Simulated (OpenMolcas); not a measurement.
# BSiH5 (boranylsilane), step by step, part 3 of 3

OpenMolcas 26.06.

### Step 6. An energy scan at MC-PDFT[tPBE](2,2)/ANO-RCC-VDZP (DKH2) (run 5)

Contents of step5.inp:

```
>>> COPY $CurrDir/step2.RasOrb $Project.RasOrb
>>> ForEach K in (1, 2, 3, 4, 5, 6, 7, 8, 9)
&GATEWAY
Coord=$CurrDir/point$K.xyz
Basis=ANO-RCC-VDZP
Group=NoSym
&SEWARD
&RASSCF
FileOrb=$Project.RasOrb
Spin=1
Nactel=2 0 0
Inactive=11
Ras2=2
OrbListing=Nothing
&MCPDFT
KSDFT=T:PBE
>>> EndDo
```

Launch:

```console
$ export MOLCAS_MEM=1860
$ pymolcas step5.inp > step5.log
```

The log of the run:

```text
--- Start Module: gateway ---

                                              &GATEWAY

                       available to each process: 1.9 GB of memory, 1 thread

++    Symmetry information:
      ---------------------

                    Character Table for C1

                             E
                    a        1  x, y, xy, Rz, z, xz, Ry, yz, Rx, I
--

++    Basis set information:
      ----------------------

      Basis set label: B.ANO-RCC...3S2P1D.

      Electronic valence basis set:
      ------------------
      Associated Effective Charge   5.000000 au
      Associated Actual Charge      5.000000 au
      Nuclear Model: Point charge

      Shell  nPrim  nBasis  Cartesian Spherical Contaminant
         s      14       3        X
         p       9       2        X
         d       5       1                 X

      Basis set label: SI.ANO-RCC...4S3P1D.

      Electronic valence basis set:
      ------------------
      Associated Effective Charge  14.000000 au
      Associated Actual Charge     14.000000 au
      Nuclear Model: Point charge

      Shell  nPrim  nBasis  Cartesian Spherical Contaminant
         s      17       4        X
         p      12       3        X
         d       5       1                 X

      Basis set label: H.ANO-RCC...2S1P.

      Electronic valence basis set:
      ------------------
      Associated Effective Charge   1.000000 au
      Associated Actual Charge      1.000000 au
      Nuclear Model: Point charge

      Shell  nPrim  nBasis  Cartesian Spherical Contaminant
         s       8       2        X
         p       4       1        X
--

++    Molecular structure info:
      -------------------------

                    ************************************************
                    **** Cartesian Coordinates / bohr, angstrom ****
                    ************************************************

     Center  Label                x              y              z                     x              y              z
        1      B1              -0.214998      -2.188611       0.144218             -0.113772      -1.158163       0.076317
        2      SI2              0.035013       1.542275      -0.522477              0.018528       0.816137      -0.276483
        3      H3              -2.261193      -3.136498       0.306357             -1.196572      -1.659763       0.162117
        4      H4               1.579486      -3.536930       0.391961              0.835828      -1.871663       0.207417
        5      H5              -1.164071       2.066227      -2.697017             -0.616000       1.093400      -1.427200
        6      H6              -1.311795       2.924421       1.533734             -0.694172       1.547537       0.811617
        7      H7               2.653039       2.550444      -0.694442              1.403928       1.349637      -0.367483

                    ***************************************
                    *    InterNuclear Distances / bohr    *
                    ***************************************

               1 B1            2 SI2           3 H3            4 H4            5 H5            6 H6
    1 B1       0.000000
    2 SI2      3.798223        0.000000
    3 H3       2.260906        5.277352        0.000000
    4 H4       2.258211        5.387015        3.862446        0.000000
    5 H5       5.203556        2.537903        6.106740        6.961628        0.000000
    6 H6       5.410805        2.819968        6.256400        7.170231        4.319441        0.000000
    7 H7       5.602467        2.810701        7.582387        6.276059        4.337638        4.563391

               7 H7
    7 H7       0.000000

                    *******************************************
                    *    InterNuclear Distances / angstrom    *
                    *******************************************

               1 B1            2 SI2           3 H3            4 H4            5 H5            6 H6
    1 B1       0.000000
    2 SI2      2.009933        0.000000
    3 H3       1.196420        2.792654        0.000000
    4 H4       1.194994        2.850685        2.043919        0.000000
    5 H5       2.753604        1.343000        3.231547        3.683935        0.000000
    6 H6       2.863275        1.492263        3.310745        3.794323        2.285750        0.000000
    7 H7       2.964698        1.487359        4.012426        3.321148        2.295379        2.414843

               7 H7
    7 H7       0.000000

                    **************************************
                    *    Valence Bond Angles / degree    *
                    **************************************
                          Atom centers                 Phi
                      3 H3       1 B1       4 H4       117.45
                      5 H5       2 SI2      6 H6       107.33
                      5 H5       2 SI2      7 H7       108.28
                      6 H6       2 SI2      7 H7       108.28
--

            Nuclear Potential Energy             48.18435897 au

--- Stop Module: gateway /rc=_RC_ALL_IS_WELL_ ---

--- Start Module: seward ---

                                              &SEWARD

                       available to each process: 1.9 GB of memory, 1 thread

[... 132 lines left out ...]
      Convergence after 12 iterations
[... 12 lines left out ...]
      conf/sym  11     Coeff  Weight
[... 14 lines left out ...]
      RASSCF energy for state  1                   -317.11356977
[... 42 lines left out ...]
      Dipole Moment (debye):
[... 108 lines left out ...]
      Wave function energy weight                0.00
[... 251 lines left out ...]
      Nuclear repulsion energy =   47.56583862
[... 89 lines left out ...]
      printout of CI-coefficients larger than  0.05 for root  1
[... 9 lines left out ...]
      *                                                    Final results                                                     *
[... 19 lines left out ...]
::    RASSCF root number  1 Total energy:   -317.12464278
[... 82 lines left out ...]
      Spin density orbitals for root   1 are written to the SPDORB.1 file
[... 117 lines left out ...]
      Total MCPDFT energy for state   1                                  -317.69666816
[... 266 lines left out ...]
      Convergence after  9 iterations
[... 12 lines left out ...]
      conf/sym  11     Coeff  Weight
[... 14 lines left out ...]
      RASSCF energy for state  1                   -317.12048967
[... 42 lines left out ...]
      Dipole Moment (debye):
[... 108 lines left out ...]
      Wave function energy weight                0.00
[... 249 lines left out ...]
      Nuclear repulsion energy =   46.41836466
[... 89 lines left out ...]
      printout of CI-coefficients larger than  0.05 for root  1
[... 9 lines left out ...]
      *                                                    Final results                                                     *
[... 19 lines left out ...]
::    RASSCF root number  1 Total energy:   -317.10154033
[... 80 lines left out ...]
      Spin density orbitals for root   1 are written to the SPDORB.1 file
[... 117 lines left out ...]
      Total MCPDFT energy for state   1                                  -317.67249666
[... 266 lines left out ...]
      Convergence after 11 iterations
[... 12 lines left out ...]
      conf/sym  11     Coeff  Weight
[... 14 lines left out ...]
      RASSCF energy for state  1                   -317.07021487
[... 42 lines left out ...]
      Dipole Moment (debye):
[... 106 lines left out ...]
      Wave function energy weight                0.00
[... 249 lines left out ...]
      Nuclear repulsion energy =   45.13799332
[... 89 lines left out ...]
      printout of CI-coefficients larger than  0.05 for root  1
[... 9 lines left out ...]
      *                                                    Final results                                                     *
[... 19 lines left out ...]
::    RASSCF root number  1 Total energy:   -317.03673951
[... 80 lines left out ...]
      Spin density orbitals for root   1 are written to the SPDORB.1 file
[... 117 lines left out ...]
      Total MCPDFT energy for state   1                                  -317.60390580
[... 266 lines left out ...]
      Convergence after 13 iterations
[... 12 lines left out ...]
      conf/sym  11     Coeff  Weight
[... 14 lines left out ...]
      RASSCF energy for state  1                   -317.01144403
[... 42 lines left out ...]
      Dipole Moment (debye):
[... 106 lines left out ...]
      Wave function energy weight                0.00
[... 249 lines left out ...]
      Nuclear repulsion energy =   44.02995040
[... 89 lines left out ...]
      printout of CI-coefficients larger than  0.05 for root  1
[... 9 lines left out ...]
      *                                                    Final results                                                     *
[... 19 lines left out ...]
::    RASSCF root number  1 Total energy:   -316.99777108
[... 80 lines left out ...]
      Spin density orbitals for root   1 are written to the SPDORB.1 file
[... 117 lines left out ...]
      Total MCPDFT energy for state   1                                  -317.55986076
[... 266 lines left out ...]
      Convergence after 11 iterations
[... 12 lines left out ...]
      conf/sym  11     Coeff  Weight
[... 14 lines left out ...]
      RASSCF energy for state  1                   -316.99368150
[... 42 lines left out ...]
      Dipole Moment (debye):
[... 11 lines left out ...]
      LoProp population analysis for root number:  1
      -----------------------------------------------

++    LoProp analysis:
      ----------------

++    Static properties:
      ------------------

      LoProp Charges per center

                   B1       SI2      H3       H4       H5       H6       H7
      Nuclear      5.0000  14.0000   1.0000   1.0000   1.0000   1.0000   1.0000
      Electronic  -5.1176 -13.6725  -0.9960  -0.9938  -1.0020  -1.1050  -1.1132

      Total       -0.1176   0.3275   0.0040   0.0062  -0.0020  -0.1050  -0.1132
--

      Natural Bond Order analysis for root number:  1

++    Natural Bond Order analysis
      ---------------------------
      Based on LoProp computed density
      -------------------------------------------------------------------------------------
      Atom A       Atom B       Bond Order
      -------------------------------------------------------------------------------------
      NBO located      0.993 non-bonded electrons on atom B1
      NBO located      1.004 non-bonded electrons on atom SI2
      NBO located      0.999 non-bonded electrons on atom SI2
      NBO located      1.000 non-bonded electrons on atom SI2
      NBO located      1.000 non-bonded electrons on atom SI2
      NBO located      1.000 non-bonded electrons on atom SI2
      The remaining    8.003 electrons are to be considered as diffuse
--

--

      Average orbitals are written to the RASORB file
      Natural orbitals for root   1 are written to the RASORB.1 file
      Spin density orbitals for root   1 are written to the SPDORB.1 file

--- Stop Module: rasscf /rc=_RC_ALL_IS_WELL_ ---
--- Module rasscf spent 1 second ---

--- Start Module: mcpdft ---

                                              &MCPDFT

                       available to each process: 1.9 GB of memory, 1 thread

 ###############################################################################
 ###    WARNING: Deprecation warning: KSDF should be replaced                ###
 ###    with FUNC keyword                                                    ###
 ###############################################################################

++    Wave function specifications:
      -----------------------------

      Number of closed shell electrons          22
      Number of electrons in active shells       2
      Max number of holes in RAS1 space          0
      Max nr of electrons in RAS3 space          0
      Number of inactive orbitals               11
      Number of active orbitals                  2
      Number of secondary orbitals              44
      Spin quantum number                      0.0
      State symmetry                             1
      Number of CSFs                             3
      Number of RASSCF root(s) available         1
--

++    Orbital specifications:
      -----------------------

      Symmetry species                           1
                                                 a
      Frozen orbitals                            0
      Inactive orbitals                         11
      Active orbitals                            2
      RAS1 orbitals                              0
      RAS2 orbitals                              2
      RAS3 orbitals                              0
      Secondary orbitals                        44
      Deleted orbitals                           0
      Number of basis functions                 57
--

++    MCPDFT specifications:
      ----------------------

      Cholesky decomposition                     Off
      Type of calculation                        MC-PDFT
      On-Top Functional                          T:PBE
      Exchange scaling factor                    1.00
      Correlation scaling factor                 1.00
      Wave function energy weight                0.00
--

      Numerical integration parameters
      --------------------------------
      Radial quadrature type:                         MHL
      Size of radial grid:                            75
      Lebedev angular grid:                           29
      Angular grid pruned with the crowding factor:  3.00E+00
                                 and fading factor:  6.00E+00
      Screening threshold for integral computation:   1.00E-11
      Radial quadrature accuracy:                     1.00E-25
      Maximum batch size:                             128
      AO values are stored on disk

++    DFT functional specifications:
      ------------------------------
      Using Libxc version: 6.2.2
      Please cite the following reference:
      S. Lehtola, C. Steigemann, M. J.T. Oliveira, and M. A.L. Marques.,  SoftwareX 7, 1–5 (2018) doi:10.1016/j.softx.2017.11.002

      * Perdew, Burke & Ernzerhof
        - J. P. Perdew, K. Burke, and M. Ernzerhof.,  Phys. Rev. Lett. 77, 3865 (1996) doi:10.1103/PhysRevLett.77.3865
        - J. P. Perdew, K. Burke, and M. Ernzerhof.,  Phys. Rev. Lett. 78, 1396 (1997) doi:10.1103/PhysRevLett.78.1396
      * Perdew, Burke & Ernzerhof
        - J. P. Perdew, K. Burke, and M. Ernzerhof.,  Phys. Rev. Lett. 77, 3865 (1996) doi:10.1103/PhysRevLett.77.3865
        - J. P. Perdew, K. Burke, and M. Ernzerhof.,  Phys. Rev. Lett. 78, 1396 (1997) doi:10.1103/PhysRevLett.78.1396
--
   File JOBOLD not found -- use JOBIPH.
      The MO-coefficients are taken from the file:
      JOBIPH
 Reference MC-SCF energies taken from JOBIPH

++    MC-PDFT RESULTS, STATE 0001
      ---------------------------

      MCSCF reference energy                                             -316.99368150

      Integrated total density:                                                 24.000
      Integrated alpha density before functional transformation:                12.000
      Integrated  beta density before functional transformation:                12.000
      Integrated alpha density  after functional transformation:                12.980
      Integrated  beta density  after functional transformation:                11.020
      Integrated alpha tau     before functional transformation:                 0.000
      Integrated  beta tau     before functional transformation:                 0.000
      Integrated alpha tau      after functional transformation:                 0.000
      Integrated  beta tau      after functional transformation:                 0.000
      NOTE:
      Densities after transformation are intermediate quantities
      and should not be interpreted as real spin densities

      Exchange energy scaling factor                                          1.000000
      Correlation energy scaling factor                                       1.000000

      Integrated alpha exchange energy                                      -13.237357
      Integrated beta  exchange energy                                      -12.602139
      Integrated  correlation   energy                                       -0.760581

      Nuclear Repulsion energy                                             43.46164346
      CASSCF contribution energy                                         -290.95612040
      On-top energy                                                       -26.60007750

      Total MCPDFT energy for state   1                                  -317.55619790
--

::    MCPDFT root number  1 Total energy:   -317.55619790

--- Stop Module: mcpdft /rc=_RC_ALL_IS_WELL_ ---
--- Module mcpdft spent 1 second ---

>>> END FOREACH

.##################.
.# Happy landing! #.
.##################.

    Timing: Wall=74.01 User=65.49 System=7.63
```

It took 75 s on 1 thread of Intel Xeon Platinum 8259CL at 2.50GHz (Skylake/Cascade Lake), shared host; peak memory 0.41 GiB.

The scan, from its lowest point:

```
H5–Si2 (Å)  energy (kJ/mol)
     1.343             27.6
     1.492              0.0
     1.642             12.0
     1.865             63.5
     2.164            149.2
     2.537            243.5
     2.985            318.2
     3.582            359.2
     4.477            368.8
```

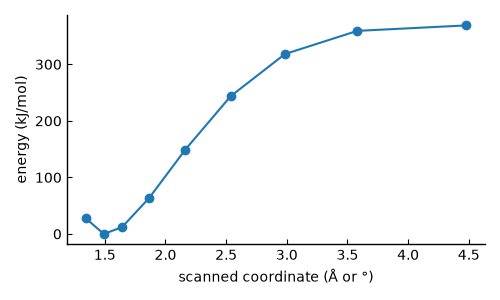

Energy along the scan.

### Step 7. Summary of results

This closing draws on all 3 parts.

| quantity | value |
| --- | --- |
| run 1, HF/ANO-RCC-MB: total energy | -316.98406 Eh |
| run 1, HF/ANO-RCC-MB: dipole moment | 0.21 D |
| run 1, HF/ANO-RCC-MB: HOMO energy | -12.59 eV |
| run 1, HF/ANO-RCC-MB: LUMO energy | 1.11 eV |
| run 1, HF/ANO-RCC-MB: HOMO–LUMO gap | 13.71 eV |
| run 2, CASSCF(2,2)/ANO-RCC-VDZP: total energy | -317.12465 Eh |
| run 2, CASSCF(2,2)/ANO-RCC-VDZP: dipole moment (CASSCF density) | 0.45 D |
| run 3, CASPT2(2,2)/ANO-RCC-VDZP: lowest energy of the scan | -317.30338 Eh |
| run 4, SC-NEVPT2(2,2)/ANO-RCC-VDZP: lowest energy of the scan | -317.29954 Eh |
| run 5, MC-PDFT[tPBE](2,2)/ANO-RCC-VDZP: lowest energy of the scan | -317.69667 Eh |

Mulliken charges (run 2, CASSCF(2,2)/ANO-RCC-VDZP) run from -0.13 on H7 to +0.49 on Si2.
